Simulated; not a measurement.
**A series of single points on Al₃Cu₂**

System: Al₃Cu₂ (P-1, 5 atoms in the cell).
Method: DFT PBE, scalar-relativistic, plane waves, PAW, PAW set soft_1, no spin polarisation.

The 7 runs differ only in the geometry, by a strain of the cell at fixed fractional positions. Against run 4, the strain is εxx = −0.5 η, εyy = −0.5 η and εzz = η. The structure derives from a Materials Project entry.

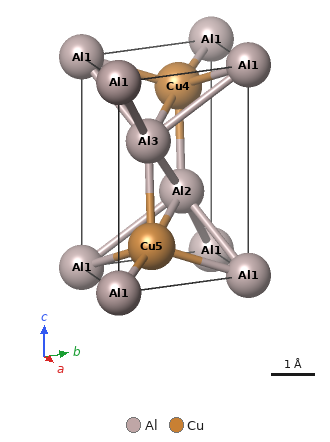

Figure 1. The structure of run 4 (ball-and-stick view of the cell of the calculation, seen slightly off an axis; atoms are numbered from 1 in the order of the input). An atom can appear more than once, as a periodic image.

## Input of run 4
```yaml
crystal:
  lattice:
    - [4.1426965998, 0.0, 0.0]
    - [-2.0713482999, 3.5876804956, 0.0]
    - [0.0, 0.0, 5.0400209509]
  atoms:
    - { symbol: Al, position: [0.0, 0.0, 0.0] }
    - { symbol: Al, position: [0.3676700986, 0.6666666667, 0.3512231722] }
    - { symbol: Al, position: [0.6323299014, 0.3333333333, 0.6487768278] }
    - { symbol: Cu, position: [0.2795036611, 0.6666666667, 0.8402404613] }
    - { symbol: Cu, position: [0.7204963389, 0.3333333333, 0.1597595387] }
basis:
  ecutwfc: 520.0
kpoints:
  mp_grid: { grid: [12, 12, 8] }
hamiltonian:
  xc: pbe
  pseudopotentials: { kind: paw, paw: { folder: soft_1 } }
scf:
  occupations: { method: gaussian, width: 0.15 }
output:
  forces: true
  stress: true
  eigenvalues: true
```

Command:
```bash
dft run input.yaml --threads 4 --pin off --max-ram 8192MiB --backend cpu --events-out ev --progress --plain --runs-dir out
```

Run 2 differs from it as follows:
```diff
-    - [4.1426965998, 0.0, 0.0]
-    - [-2.0713482999, 3.5876804956, 0.0]
-    - [0.0, 0.0, 5.0400209509]
+    - [4.2394285654, 0.0, 0.0]
+    - [-2.1197142827, 3.6714528352, 0.0]
+    - [0.0, 0.0, 4.8046519725]
```

## Results, with one run withheld

```tsv
run	strain parameter η (%)	free energy per atom, from the lowest run given (meV)	pressure (GPa)
1	−7.0000	41.17	4.08
2	−4.6700	?	?
3	−2.3300	0.00	2.15
4	0.0000	0.78	1.95
5	2.3300	12.88	2.25
6	4.6700	33.79	2.97
7	7.0000	61.95	3.98
```

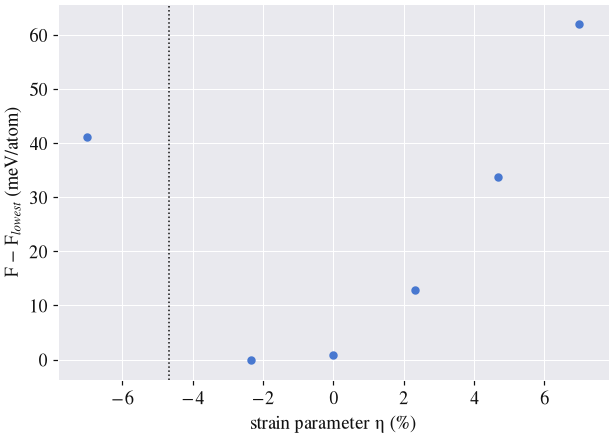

Figure 2. Free energy per atom of the runs given; the dotted line marks run 2.

Fit the runs given and predict run 2.

A cubic polynomial in the coordinate, fitted to the 6 runs given, misses them by at most 0.13 meV per atom. With x = η − 0.7783, it reads F = 3.6354 + 4.4443 x + 0.96908 x² − 0.028611 x³ (meV per atom). At run 2 it gives 12.81 meV per atom, and the run itself gives 12.99. The fit has its minimum at η = −1.3198 %.

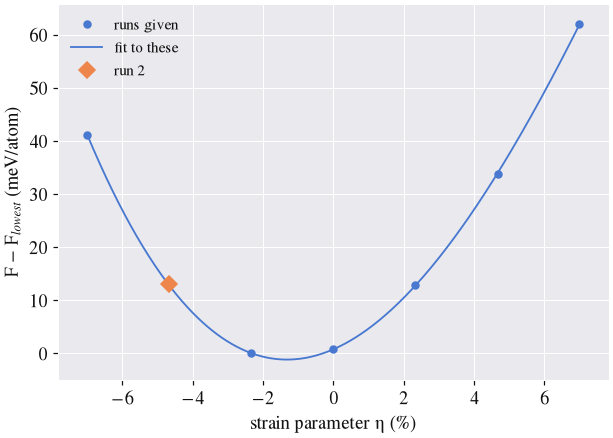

Figure 3. The fit and the withheld run.

## Output, shortened to warnings, some set-up lines, iterations and results (run 2)
```
Basis set: ecut = 520 eV, 2015 PW (Γ), exchange–correlation on 64×64×72 points (8 copies of the dense FFT grid, shifted against one another)
Symmetry: 2 space group operations
k-points: 580 of 1152
Initial density: superposition of atomic densities (chi_scale 0.1, normalization cell, long waves kept (reshape's long-wave potential 0.00 eV rms))
[...]
SCF iter   1: F=—  HF=-14869.283711 eV  |F-HF|=—  |Δ(HF+E_count)|=         —  Δρ=3.21e-1  dr2=5.38e1  ethr=3.10e-3  ⟨swp⟩=6.2  Hψ=73358  notcnv=0
SCF iter   2: F=—  HF=-14864.472200 eV  |F-HF|=—  |Δ(HF+E_count)|=    4.81e0  Δρ=9.49e-2  dr2=5.98e0  ethr=3.10e-3  ⟨swp⟩=2.6  Hψ=38247  notcnv=0  defer=494
SCF iter   3: F=—  HF=-14863.664119 eV  |F-HF|=—  |Δ(HF+E_count)|=   8.08e-1  Δρ=5.00e-2  dr2=1.80e0  ethr=3.10e-3  ⟨swp⟩=2.0  Hψ=23965  notcnv=0  defer=523
SCF iter   4: F=—  HF=-14863.443593 eV  |F-HF|=—  |Δ(HF+E_count)|=   2.21e-1  Δρ=1.12e-2  dr2=1.46e-1  ethr=3.10e-3  ⟨swp⟩=2.6  Hψ=25178  notcnv=0  defer=523
SCF iter   5: F=—  HF=-14863.439023 eV  |F-HF|=—  |Δ(HF+E_count)|=   4.57e-3  Δρ=2.52e-3  dr2=3.15e-3  ethr=3.10e-4  ⟨swp⟩=2.0  Hψ=30997  notcnv=0  defer=524
SCF iter   6: F=—  HF=-14863.439663 eV  |F-HF|=—  |Δ(HF+E_count)|=   6.40e-4  Δρ=5.16e-4  dr2=2.15e-4  ethr=6.70e-6  ⟨swp⟩=2.0  Hψ=28729  notcnv=0  defer=524
SCF iter   7: F=—  HF=-14863.439606 eV  |F-HF|=—  |Δ(HF+E_count)|=   5.70e-5  Δρ=1.14e-4  dr2=2.33e-5  ethr=4.57e-7  ⟨swp⟩=2.0  Hψ=28790  notcnv=0  defer=524
SCF iter   8: F=—  HF=-14863.439627 eV  |F-HF|=—  |Δ(HF+E_count)|=   2.07e-5  Δρ=6.35e-5  dr2=3.51e-6  ethr=4.95e-8  ⟨swp⟩=2.8  Hψ=25027  notcnv=0  defer=524
SCF iter   9: F=—  HF=-14863.439627 eV  |F-HF|=—  |Δ(HF+E_count)|=   2.04e-7  Δρ=8.01e-6  dr2=1.02e-7  ethr=7.46e-9  ⟨swp⟩=2.5  Hψ=24268  notcnv=0  defer=524
SCF iter  10: F=-14863.439627 eV  HF=-14863.439627 eV  |F-HF|=1.41e-8  |Δ(HF+E_count)|=   1.31e-8  Δρ=2.89e-6  dr2=5.90e-9  ethr=2.13e-10  ⟨swp⟩=9.2  Hψ=72258  notcnv=0
SCF 1 converged in 10 iterations: F = -14863.439627 eV  dr2 = 5.90e-9
SCF converged after 10 iterations
Free energy (F): -14863.439627 eV
Harris-Foulkes:  -14863.439627 eV  (|F-HF|=1.41e-8)
Internal energy: -14863.422570 eV  (E = F + TS)
E sigma→0 (E₀):  -14863.431098 eV
Entropy (-TS):   -0.017057 eV (-3.411 meV/atom)
Fermi energy:    10.632779 eV
--- Per-component energies (eV) ---
  E_band       = -953.349061
  E_kinetic    = 594.843407
  E_local      = -12622.236527  (includes V_loc(G=0)·N_el)
  E_nonlocal   = 1797.668864
  E_hartree    = 5512.579434
  E_xc         = -253.510730
  E_vxc        = -268.986525  (∫ρ·V_xc dr)
  E_paw        = -5030.670744  (= ΣΔE_a)
  E_vpaw       = -1479.794272  (= ΣTr[D̂ρ^β])
  E_aug_tail   = 0.000716  (compensation charges beyond the density's cutoff)
  E_ewald      = -4862.096990
  E_smearing   = -0.017057  (= −TS)
  E_closure    = -0.000000  (closes the sum)
  Σ components = -14863.439627   (vs F -14863.439627, Δ=0.00e0)
--- Forces (eV/Å), atoms counted from 1 ---
  atom   1  Al     0.00000000     0.00000000     0.00000000
  atom   2  Al    -0.10972140     0.18879147    -0.20683814
  atom   3  Al     0.10972140    -0.18879147     0.20683814
  atom   4  Cu     0.56239484    -0.01470662    -0.00452135
  atom   5  Cu    -0.56239484     0.01470662     0.00452135
  max |Σ_I F_I| component: 0.00e0 eV/Å
--- Stress (GPa, compression-positive) ---
        1.971622      -2.725810       0.839100
       -2.725810      -2.227073      -0.337168
        0.839100      -0.337168       8.810991
  P = ⅓ Tr σ = 2.8518 GPa (28.518 kbar)
```

Time and hardware: 7 timed runs behind this (PBE single point; inputs of 5 atoms) took 54 to 76 s of wall time each (median 59 s), on 4 threads of Arm Neoverse N1. The hosts were shared, so the times are rough. The program was a development build.
